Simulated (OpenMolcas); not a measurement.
**Single-point calculation of PF3**

System: PF3, SMILES FP(F)F.
Method: MN15/6-31G*, RKS (OpenMolcas 26.06).

The geometry comes from this level: PBE0-D4/def2-TZVP.

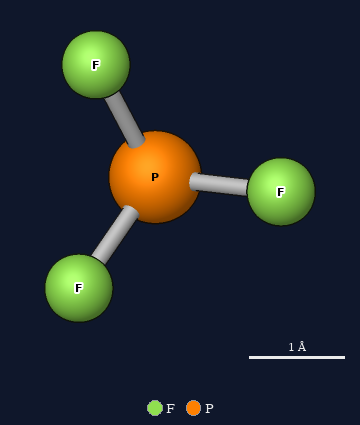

Fig. 1: The structure (ball-and-stick view, seen on its broad side).

## Input file
```
* F3P Kohn-Sham DFT
&GATEWAY
BasLib=$CurrDir
Coord
4
angstrom
F        0.834400      -0.663200       0.874500
P       -0.297500       0.314600       0.392300
F       -1.061900      -0.696500      -0.536900
F        0.525000       1.045200      -0.730000
Basis=6-31Gs
Group=NoSym
&SEWARD
&SCF
KSDFT=2
1.0 HYB_MGGA_X_MN15
1.0 MGGA_C_MN15
Thresholds=1e-11 1e-08 1e-08 1e-07
PrOrbitals=1 1
```

Hardware: 1 thread of Arm Neoverse V2, 24 GiB of memory available, shared host.

Run as:
```bash
export MOLCAS_MEM=1860
pymolcas job.input > job.log
```

## Output
```
--- Start Module: gateway ---

                                              &GATEWAY

                       available to each process: 1.9 GB of memory, 1 thread

 Basis Set     1 Label: F.6-31GS
 Basis set is read from library:.
 basistype.tbl is not found

 Basis Set     2 Label: P.6-31GS
 Basis set is read from library:.
 basistype.tbl is not found

 Basis Set     3 Label: F.6-31GS
 Basis set is read from library:.
 basistype.tbl is not found

++    Symmetry information:
      ---------------------

                    Character Table for C1

                             E
                    a        1  x, y, xy, Rz, z, xz, Ry, yz, Rx, I
--

++    Basis set information:
      ----------------------

      Basis set label: F.6-31GS.........

      Electronic valence basis set:
      ------------------
      Associated Effective Charge   9.000000 au
      Associated Actual Charge      9.000000 au
      Nuclear Model: Point charge

      Shell  nPrim  nBasis  Cartesian Spherical Contaminant
         s      10       3        X
         p       4       2        X
         d       1       1                 X

      Basis set label: P.6-31GS.........

      Electronic valence basis set:
      ------------------
      Associated Effective Charge  15.000000 au
      Associated Actual Charge     15.000000 au
      Nuclear Model: Point charge

      Shell  nPrim  nBasis  Cartesian Spherical Contaminant
         s      16       4        X
         p      10       3        X
         d       1       1                 X

      Basis set label: F.6-31GS.........

      Electronic valence basis set:
      ------------------
      Associated Effective Charge   9.000000 au
      Associated Actual Charge      9.000000 au
      Nuclear Model: Point charge

      Shell  nPrim  nBasis  Cartesian Spherical Contaminant
         s      10       3        X
         p       4       2        X
         d       1       1                 X
--

++    Molecular structure info:
      -------------------------

                    ************************************************
                    **** Cartesian Coordinates / bohr, angstrom ****
                    ************************************************

     Center  Label                x              y              z                     x              y              z
        1      F1               1.576787      -1.253266       1.652565              0.834400      -0.663200       0.874500
        2      P2              -0.562194       0.594508       0.741340             -0.297500       0.314600       0.392300
        3      F3              -2.006700      -1.316194      -1.014594             -1.061900      -0.696500      -0.536900
        4      F4               0.992106       1.975142      -1.379500              0.525000       1.045200      -0.730000

                    ***************************************
                    *    InterNuclear Distances / bohr    *
                    ***************************************

               1 F1            2 P2            3 F3            4 F4
    1 F1       0.000000
    2 P2       2.969822        0.000000
    3 F3       4.467559        2.969964        0.000000
    4 F4       4.467426        2.969841        4.467537        0.000000

                    *******************************************
                    *    InterNuclear Distances / angstrom    *
                    *******************************************

               1 F1            2 P2            3 F3            4 F4
    1 F1       0.000000
    2 P2       1.571562        0.000000
    3 F3       2.364130        1.571637        0.000000
    4 F4       2.364060        1.571572        2.364119        0.000000

                    **************************************
                    *    Valence Bond Angles / degree    *
                    **************************************
                          Atom centers                 Phi
                      1 F1       2 P2       3 F3        97.55
                      1 F1       2 P2       4 F4        97.55
                      3 F3       2 P2       4 F4        97.55
--

            Nuclear Potential Energy            190.76209246 au

--- Stop Module: gateway /rc=_RC_ALL_IS_WELL_ ---

--- Start Module: seward ---

                                              &SEWARD

                       available to each process: 1.9 GB of memory, 1 thread

               SEWARD will generate:
                  Multipole Moment integrals up to order  2
                  Kinetic Energy integrals
                  Nuclear Attraction integrals (point charge)
                  One-Electron Hamiltonian integrals
                  Velocity integrals
                  Orbital angular momentum around ( -0.0765   0.0810   0.1009 )
                  Velocity quadrupole around ( -0.0765   0.0810   0.1009 )
                  Two-Electron Repulsion integrals

                   Integrals are discarded if absolute value <: 1.00E-14
                   Integral cutoff threshold is set to       <: 1.00E-16

            Nuclear Potential Energy            190.76209246 au

      Basis set specifications :
      Symmetry species         a
      Basis functions           60

--- Stop Module: seward /rc=_RC_ALL_IS_WELL_ ---

--- Start Module: scf ---

                                                &SCF

                       available to each process: 1.9 GB of memory, 1 thread

 ###############################################################################
 ###     Minimized-density-differences option turned off!                    ###
 ###############################################################################
++    Input section:
      --------------

      Header of the integral files:

      Cartesian coordinates in angstrom:
      -----------------------------------------------------
      No.  Label        X            Y            Z
      -----------------------------------------------------
       1   F1         0.83440000  -0.66320000   0.87450000
       2   P2        -0.29750000   0.31460000   0.39230000
       3   F3        -1.06190000  -0.69650000  -0.53690000
       4   F4         0.52500000   1.04520000  -0.73000000
      -----------------------------------------------------
      Nuclear repulsion energy =  190.76209246
--

++    Orbital specifications:
      -----------------------

      Symmetry species               1
                                     a
      Frozen orbitals                0
      Occupied orbitals             21
      Secondary orbitals            39
      Deleted orbitals               0
      Total number of orbitals      60
      Number of basis functions     60
--

      Molecular charge                           0.000

      Numerical integration parameters
      --------------------------------
      Radial quadrature type:                         MHL
      Size of radial grid:                            75
      Lebedev angular grid:                           29
      Angular grid pruned with the crowding factor:  3.00E+00
                                 and fading factor:  6.00E+00
      Screening threshold for integral computation:   1.00E-12
      Radial quadrature accuracy:                     1.00E-25
      Maximum batch size:                             128
      AO values are stored on disk
      The same grid will be used for all iterations.

      DFT functional specifications
      -----------------------------
      Using Libxc version: 6.2.2
      Please cite the following reference:
      S. Lehtola, C. Steigemann, M. J.T. Oliveira, and M. A.L. Marques.,  SoftwareX 7, 1–5 (2018) doi:10.1016/j.softx.2017.11.002

      * Minnesota MN15 hybrid exchange functional
        - H. S. Yu, X. He, S. L. Li, and D. G. Truhlar.,  Chem. Sci. 7, 5032-5051 (2016) doi:10.1039/C6SC00705H
      * Minnesota MN15 correlation functional
        - H. S. Yu, X. He, S. L. Li, and D. G. Truhlar.,  Chem. Sci. 7, 5032-5051 (2016) doi:10.1039/C6SC00705H

++    Optimization specifications:
      ----------------------------

      SCF Algorithm: Conventional
      D(i)-D(i-1) density differences are used
      Number of density matrices in core                 5
      Maximum number of NDDO SCF iterations            400
      Maximum number of HF SCF iterations              400
      Threshold for SCF energy change             1.00E-11
      Threshold for density matrix                1.00E-08
      Threshold for Fock matrix                   1.00E-08
      Threshold for linear dependence             1.00E-09
      Threshold at which DIIS is turned on        1.50E-01
      Maximum depth in the DIIS procedure                5
      Maximum depth in the BFGS Hessian update          30
      Threshold at which QNR/C2DIIS is turned on  7.50E-02
      Threshold for Norm(delta) (QNR/C2DIIS)      1.00E-07
      All orbitals punched on: SCFORB
--

      Input vectors read from INPORB
      Orbital file label: *Guess orbitals

++ Convergence information
                                   [...]      iterations: Energy and convergence statistics

Iter     Tot. [...]      One-elec.       Two-elec.     Energy      Max Dij or  Max Fij      DNorm      TNorm      AccCon     Time
         Energy          Energy          Energy        Change      Delta Norm                                                in Sec.
   1  -640.086003701 -1298.317373988   467.469277832   0.00E+00    3.36E-01*   2.64E-01*    8.54E+00   1.61E+02   None         0.
   2  -640.211710627 -1299.125114767   468.151311685  -1.26E-01*   1.54E-01*   1.02E-01*    2.91E+00   1.61E+02   EDIIS        0.
   3  -640.500507337 -1302.512560446   471.249960654  -2.89E-01*   8.64E-02*   6.17E-02*    9.12E-01   1.61E+02   EDIIS        0.
   4  -640.520562988 -1298.529735220   467.247079777  -2.01E-02*   9.33E-03*   2.93E-02*    5.96E-01   1.61E+02   c2DIIS       0.
   5  -640.559772386 -1300.440144717   469.118279876  -3.92E-02*   2.53E-03*   7.95E-04*    6.02E-02   1.61E+02   QNRc2DIIS    0.
   6  -640.559780922 -1300.405176674   469.083303297  -8.54E-06*   7.75E-04*   2.08E-04*    1.58E-02   1.61E+02   QNRc2DIIS    0.
   7  -640.559781771 -1300.410408288   469.088534062  -8.49E-07*   2.33E-04*   1.01E-04*    4.44E-03   1.61E+02   QNRc2DIIS    0.
   8  -640.559781838 -1300.417329759   469.095455466  -6.69E-08*   1.09E-04*   8.98E-05*    9.30E-04   1.61E+02   QNRc2DIIS    0.
   9  -640.559781894 -1300.413645939   469.091771590  -5.55E-08*   8.02E-06*   1.96E-06*    4.35E-04   1.61E+02   QNRc2DIIS    0.
  10  -640.559781894 -1300.413662191   469.091787842  -6.71E-11*   1.91E-06*   7.73E-07*    4.13E-05   1.61E+02   QNRc2DIIS    0.
  11  -640.559781894 -1300.413668875   469.091794526  -1.14E-11*   5.54E-07*   2.52E-07*    7.37E-06   1.61E+02   QNRc2DIIS    0.
  12  -640.559781894 -1300.413670825   469.091796476  -1.59E-12    6.00E-08    2.91E-08*    2.48E-06   1.61E+02   QNRc2DIIS    0.
  13  -640.559781894 -1300.413670291   469.091795942   2.16E-12*   9.98E-09    3.52E-09     3.43E-07   1.61E+02   QNRc2DIIS    0.
  14  -640.559781894 -1300.413670313   469.091795964  -1.02E-12    1.39E-09    6.89E-10     4.44E-08   1.61E+02   QNRc2DIIS    0.

       Convergence after  14 Iterations
--

 *****************************************************************************************************************************
 *                                             SCF/KS-DFT Program, Final results                                             *
 *                                                       Final Results                                                       *
 *****************************************************************************************************************************

::    Total KS-DFT energy                            -640.5597818938
      One-electron energy                           -1300.4136703131
      Two-electron energy                             469.0917959640
      Nuclear repulsion energy                        190.7620924553
      Kinetic energy (interpolated)                   638.0550599166
      Virial theorem                                    1.0039255577
      Total spin, S(S+1)                                0.0000000000
      Total spin, S                                     0.0000000000
      Max non-diagonal density matrix element           0.0000000008
      Max non-diagonal Fock matrix element              0.0000000001

      All orbitals with orbital energies smaller than  E(LUMO)+0.5 are printed

++    Molecular orbitals:
      -------------------

      Title: RKS-DFT orbitals

      Molecular orbitals for symmetry species 1: a

          Orbital            1         2         3         4         5         6         7         8         9        10
          Energy          -76.2867  -24.3213  -24.3212  -24.3212   -6.5209   -4.8871   -4.8871   -4.8764   -1.3042   -1.2468
          Occ. No.          2.0000    2.0000    2.0000    2.0000    2.0000    2.0000    2.0000    2.0000    2.0000    2.0000

          Orbital           11        12        13        14        15        16        17        18        19        20
          Energy           -1.2468   -0.7050   -0.6014   -0.6014   -0.5728   -0.5286   -0.5286   -0.4890   -0.4890   -0.4740
          Occ. No.          2.0000    2.0000    2.0000    2.0000    2.0000    2.0000    2.0000    2.0000    2.0000    2.0000

          Orbital           21        22        23        24        25        26        27        28
          Energy           -0.3495    0.0402    0.0402    0.1765    0.2712    0.3504    0.3595    0.3596
          Occ. No.          2.0000    0.0000    0.0000    0.0000    0.0000    0.0000    0.0000    0.0000

--

++    Molecular charges:
      ------------------

      Mulliken charges per centre and basis function type
      ---------------------------------------------------

                F1      P2      F3      F4
      1s       3.9393  5.6747  3.9393  3.9393
      2px      1.7328  2.6137  1.8348  1.8079
      2pz      1.8812  2.7062  1.7875  1.7377
      2py      1.7735  2.6285  1.7652  1.8418
      3d2+     0.0037  0.0551  0.0026  0.0020
      3d1+     0.0029  0.0770  0.0029  0.0035
      3d0      0.0018  0.0555  0.0028  0.0035
      3d1-     0.0023  0.0785  0.0035  0.0036
      3d2-     0.0043  0.0855  0.0032  0.0024
      Total    9.3418 13.9746  9.3418  9.3418

      N-E     -0.3418  1.0254 -0.3418 -0.3418

      Total electronic charge=   42.000000

      Total            charge=   -0.000000
--

++    Molecular properties:
      ---------------------

      Charge (e):
                      =   -0.0000
      Dipole Moment (debye):
      Origin of the operator (angstrom)=   -0.0405    0.0428    0.0534
                   X= -4.8599E-01               Y=  5.1411E-01               Z=  6.4102E-01           Total=  9.5468E-01
      Quadrupole Moment (debye*angstrom):
      Origin of the operator (angstrom)=   -0.0405    0.0428    0.0534
                  XX= -2.6925E+01              XY= -2.1735E-01              XZ= -2.7131E-01              YY= -2.6901E+01
                  YZ=  2.8641E-01              ZZ= -2.6773E+01
      In traceless form (debye*angstrom)
                  XX= -8.8127E-02              XY= -3.2602E-01              XZ= -4.0697E-01              YY= -5.1675E-02
                  YZ=  4.2961E-01              ZZ=  1.3980E-01
--

--- Stop Module: scf /rc=_RC_ALL_IS_WELL_ ---
--- Module scf spent 3 seconds ---

.##################.
.# Happy landing! #.
.##################.

    Timing: Wall=4.56 User=3.87 System=0.68
```

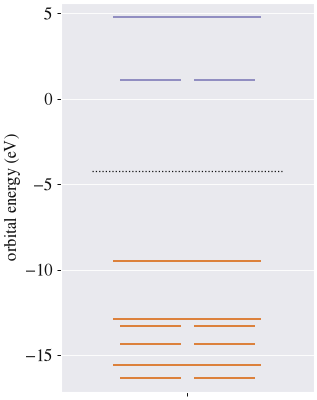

Fig. 2: Orbital energies near the frontier; the dotted line parts filled from empty levels, and levels within 0.02 eV of each other stand side by side. Highest filled −9.51 eV, lowest empty 1.09 eV, 10.60 eV apart.

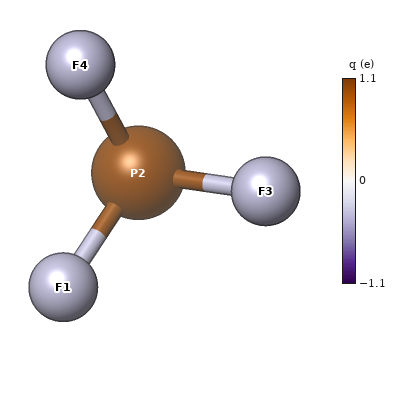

Fig. 3: Mulliken charges, as the colour of each atom (ball-and-stick view, seen on its broad side; atoms are numbered from 1 in the order of the input). By element: F −0.34 and P +1.03 e.

## Key numbers

| quantity | value |
| --- | --- |
| outcome | converged |
| total energy | −640.559782 hartree |
| basis functions | 60 |
| HOMO | −9.51 eV |
| LUMO | 1.09 eV |
| dipole moment | 0.95 debye |
| wall time | 4.8 s |
| peak memory | 0.39 GiB |
